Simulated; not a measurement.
# LaReN3 (Pm-3m): one cell, many starting occupations

Task: map the metastable states of LaReN3 (Pm-3m) by varying the start. Cell and atoms stay fixed.

Computed with an electronic-structure code (DFT LDA+U (U_eff = 6 eV on Re d), plane waves, PAW, no spin–orbit coupling unless a run says so, unless a step's input says otherwise).

## (1) The starting structure

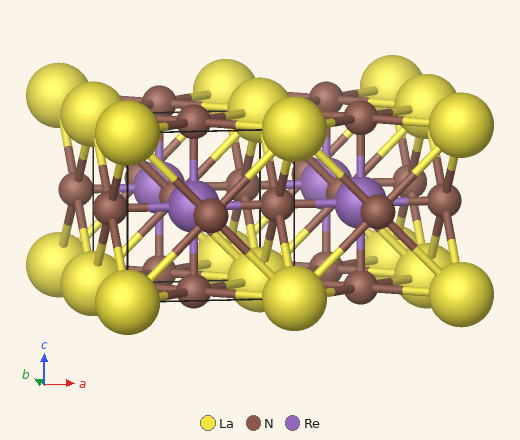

Start, viewed slightly off an axis; lanthanum yellow, nitrogen brown, rhenium purple. 2×2×1 cells are drawn. Atoms on the faces are drawn again on the opposite ones.

Structure file:

```cif
data_structure
_symmetry_space_group_name_H-M 'P 1'
_symmetry_Int_Tables_number 1
_cell_length_a 3.9549
_cell_length_b 3.9549
_cell_length_c 3.9549
_cell_angle_alpha 90.000
_cell_angle_beta 90.000
_cell_angle_gamma 90.000
_cell_volume 61.86
loop_
_atom_site_label
_atom_site_type_symbol
_atom_site_fract_x
_atom_site_fract_y
_atom_site_fract_z
_atom_site_occupancy
La1 La 0.00000 0.00000 0.00000 1
N1 N 0.00000 0.50000 0.50000 1
N2 N 0.50000 0.00000 0.50000 1
N3 N 0.50000 0.50000 0.00000 1
Re1 Re 0.50000 0.50000 0.50000 1
```

Magnetic order typed: ferromagnetic.

The runs: from atoms, symmetry kept, no search; natural orbitals of the symmetric run, filled by rank; random orbitals: single harmonics, first filling; random orbitals: fully mixed, first filling; random orbitals: drawn by pairs, first filling; from atoms, default search.

## (2) From atoms, symmetry kept, no search

input.yaml reads:

```yaml
crystal:
  lattice:
    - [3.95489326, 0.0, 0.0]
    - [0.0, 3.95489326, 0.0]
    - [0.0, 0.0, 3.95489326]
  atoms:
    - { symbol: La, position: [0.0, 0.0, 0.0] }
    - { symbol: "N", position: [0.0, 0.5, 0.5] }
    - { symbol: "N", position: [0.5, 0.0, 0.5] }
    - { symbol: "N", position: [0.5, 0.5, 0.0] }
    - { symbol: Re, position: [0.5, 0.5, 0.5], spin: 1.0 }
basis:
  ecutwfc: 420
  ecutrho_ratio: 4
kpoints:
  mp_grid: { grid: [5, 5, 5] }
hamiltonian:
  xc: lda
  hubbard: { sites: [{ site: 4, l: d, u_eff: 6.0 }] }
scf:
  occupations: { method: gaussian, width: 0.05 }
  lower_state_search: "off"
  max_iter: 150
output:
  forces: true
  stress: true
  eigenvalues: true
  populations: true
  hubbard: { sites: [{ site: 4, l: d }] }
magnetization:
  spin_polarized: true
```

Run with:

```bash
$ dft run input.yaml --threads 4 --pin off --max-ram 6144MiB --backend cpu --events-out ev --progress --plain --runs-dir out
```

The program printed, cut to the lines that bear on the results:

```text
Warning: RAYON_NUM_THREADS=4 ignored (pool sized by the plan → 4); use --threads N
La: projections on atomic orbitals take those of the free atom [Kr 4d10] 4f0 5s2 5p6 5d1 6s2, of charge +0.00 (hamiltonian.pseudopotentials.projection_atoms); the dataset's partial waves leave at most 1.9e-5 of an orbital's norm unspanned inside its sphere
N: projections on atomic orbitals take those of the free atom [He] 2s2 2p3, of charge +0.00 (hamiltonian.pseudopotentials.projection_atoms); the dataset's partial waves leave at most 9.3e-9 of an orbital's norm unspanned inside its sphere
[...]
Occupation matrices written to <dir>
--- Löwdin populations: 5 sites ---
  site symbol       q [e]    m [muB]
     0     La     10.3247     0.0452
     1      N      5.6328     0.0156
     2      N      5.6328     0.0156
     3      N      5.6328     0.0156
     4     Re     13.6232     0.6585
  spilling = 0.003751 (of n_electrons = 41.000000)
--- Occupation matrices: 1 shell (run DFT+U table (all-electron-ortho-atomic); ε = 1.03e-3) ---
  Re4 d_5D: site group Oh (m-3m)
  Re4 d_5D up     Tr n = 2.8889  λ = 0.470 0.470 0.650 0.650 0.650  [2× z2 0.50 (Eg 1.00) Eg(1.00) | 3× xz 0.33 (T2g 1.00) T2g(1.00)]
  Re4 d_5D dn     Tr n = 2.2335  λ = 0.437 0.437 0.437 0.461 0.461  [3× xz 0.33 (T2g 1.00) T2g(1.00) | 2× z2 0.50 (Eg 1.00) Eg(1.00)]
  Tr n, λ and their labels are of the run-group-symmetrised matrices; stabiliser: 48 of 96 elements of G0×{1,Θ} (closed), max defect 1.9e-15 at τ = 2.2e-4
```

Wall time 1.7 s (4 threads of Arm Neoverse V2, shared host); peak memory 0.4 GiB.

It ends with no gap, pressure -9.7 GPa, moments in spheres Re 0.36 μB, largest force component 0.00 eV/Å, 48 symmetry operations imposed.

The shells' filling, with natural orbitals sorted by occupation:

```
         shell  channel  electrons  over 0.8  0.2 to 0.8  under 0.2
Re 5d (atom 5)       up       2.89         0           5          0
Re 5d (atom 5)     down       2.23         0           5          0
```

## (3) Natural orbitals of the symmetric run, filled by rank

Changes to input.yaml since step 2:

```diff
@@ -18,3 +18,21 @@
   xc: lda
-  hubbard: { sites: [{ site: 4, l: d, u_eff: 6.0 }] }
+  hubbard:
+    sites:
+      - { site: 4, l: d, u_eff: 6.0, starting_ns: [{ spin: up, occupation_matrix: s4up }, { spin: down, occupation_matrix: s4down }] }
+    occupation_matrices:
+      s4up:
+        matrix:
+          - [0.02, 0.0, 0.0, 0.0, 0.0]
+          - [0.0, 0.02, 0.0, 0.0, 0.0]
+          - [0.0, 0.0, 0.02, 0.0, 0.0]
+          - [0.0, 0.0, 0.0, 0.02, 0.0]
+          - [0.0, 0.0, 0.0, 0.0, 0.97]
+      s4down:
+        matrix:
+          - [0.02, 0.0, 0.0, 0.0, 0.0]
+          - [0.0, 0.02, 0.0, 0.0, 0.0]
+          - [0.0, 0.0, 0.02, 0.0, 0.0]
+          - [0.0, 0.0, 0.0, 0.02, 0.0]
+          - [0.0, 0.0, 0.0, 0.0, 0.02]
+    ns_hold: { iters: 10 }
 scf:
@@ -29,2 +47,6 @@
   hubbard: { sites: [{ site: 4, l: d }] }
+  write_density: true
+  write_potential: true
+  elf: true
+  volumetric_format: npy
 magnetization:
```

The typed matrices put 0.97 on the chosen orbitals and 0.02 on the others, and are held for 10 cycles.

Run with:

```bash
$ dft run input.yaml --threads 4 --pin off --max-ram 6144MiB --backend cpu --events-out ev --progress --plain --runs-dir out
```

The program printed, cut to the lines that bear on the results:

```text
Warning: crystal.symmetry: narrowed to the stabiliser of the occupation matrices — unitary ops 48 → 16; lowered by the specified shell (site 4, l: d); largest admitted image defect 8.9e-16, smallest excluded 9.5e-1 — at a splitting's scale: the group the occupation matrices' own texture admits
Warning: RAYON_NUM_THREADS=4 ignored (pool sized by the plan → 4); use --threads N
La: projections on atomic orbitals take those of the free atom [Kr 4d10] 4f0 5s2 5p6 5d1 6s2, of charge +0.00 (hamiltonian.pseudopotentials.projection_atoms); the dataset's partial waves leave at most 1.9e-5 of an orbital's norm unspanned inside its sphere
[...]
WARN: hamiltonian.hubbard: on 1 of 2 specified blocks the occupation matrix of this SCF's result fails the test of the specified filling. At site 4 ↑ (sites count from 0 in the list of atoms of the cell that this SCF solves) the least filled combination of the orbitals specified full has [...]
     4     Re     13.6232     0.6584
  spilling = 0.003751 (of n_electrons = 41.000000)
--- Occupation matrices: 1 shell (run DFT+U table (all-electron-ortho-atomic); ε = 9.39e-4) ---
  Re4 d_5D: site group Oh (m-3m)
  Re4 d_5D up     Tr n = 2.8889  λ = 0.470 0.470 0.650 0.650 0.650  [2× z2 0.50 (Eg 1.00) Eg(1.00) | 3× xz 0.33 (T2g 1.00) T2g(1.00)]
  Re4 d_5D dn     Tr n = 2.2336  λ = 0.437 0.437 0.437 0.461 0.461  [3× xz 0.33 (T2g 1.00) T2g(1.00) | 2× z2 0.50 (Eg 1.00) Eg(1.00)]
  specified occupation → Re4 d_5D up: matrix, ‖Δ‖_F = 1.1403, Tr Δ = -1.8389, displaced = 1.2396, d_λ = 1.1403; orbital distance = 0.8165
  specified occupation → Re4 d_5D dn: matrix, ‖Δ‖_F = 0.9545, Tr Δ = -2.1336, displaced = 1.0668, d_λ = 0.9545; orbital distance = 0.0000
  Tr n, λ and their labels are of the run-group-symmetrised matrices; stabiliser: 48 of 96 elements of G0×{1,Θ} (closed), max defect 3.9e-6 at τ = 2.0e-4
```

Run time: 4.5 s. Hardware: 4 threads of Arm Neoverse V2, shared host; peak memory 0.44 GiB.

Result: no gap, pressure -9.7 GPa, moments in spheres Re 0.36 μB, largest force component 0.00 eV/Å, 16 symmetry operations imposed. The program reports that the typed filling wasn't kept.

The shells' filling, with natural orbitals sorted by occupation:

```
         shell  channel  electrons  over 0.8  0.2 to 0.8  under 0.2
Re 5d (atom 5)       up       2.89         0           5          0
Re 5d (atom 5)     down       2.23         0           5          0
```

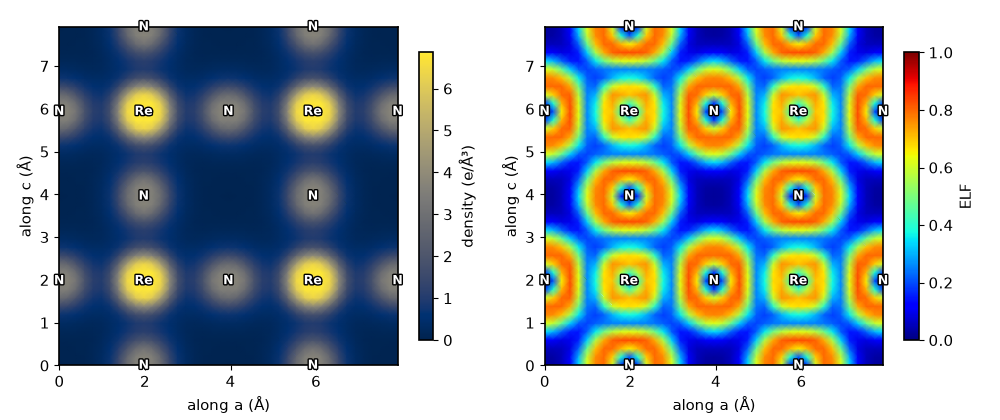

Density (left) and ELF (right) in a lattice plane of the grid's cell (edges 3.95 and 3.95 Å, at 0.500 of the third edge), which holds N and Re. Only atoms in the plane are labelled. Both are smooth fields of the valence electrons: close to the nuclei they are not physical.

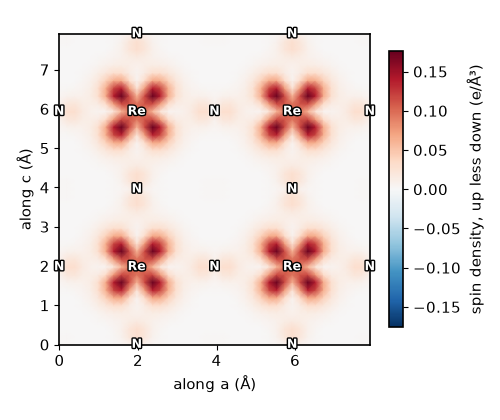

Spin density in a lattice plane of the grid's cell (edges 3.95 and 3.95 Å, at 0.500 of the third edge), which holds N and Re.

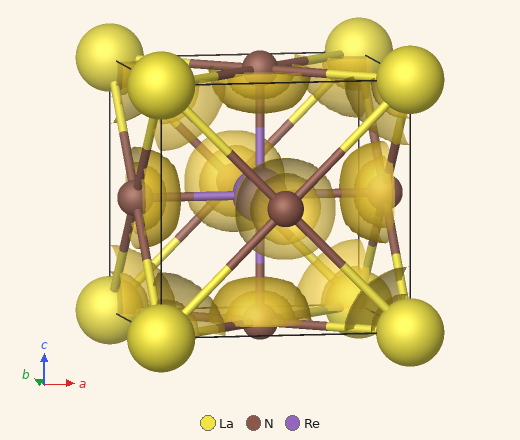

Surface of ELF = 0.77, drawn in one cell.

The highest ELF values outside the cores: 0.83 in the shell around N, 0.6 Å from N.

[end of part 1 of 3]
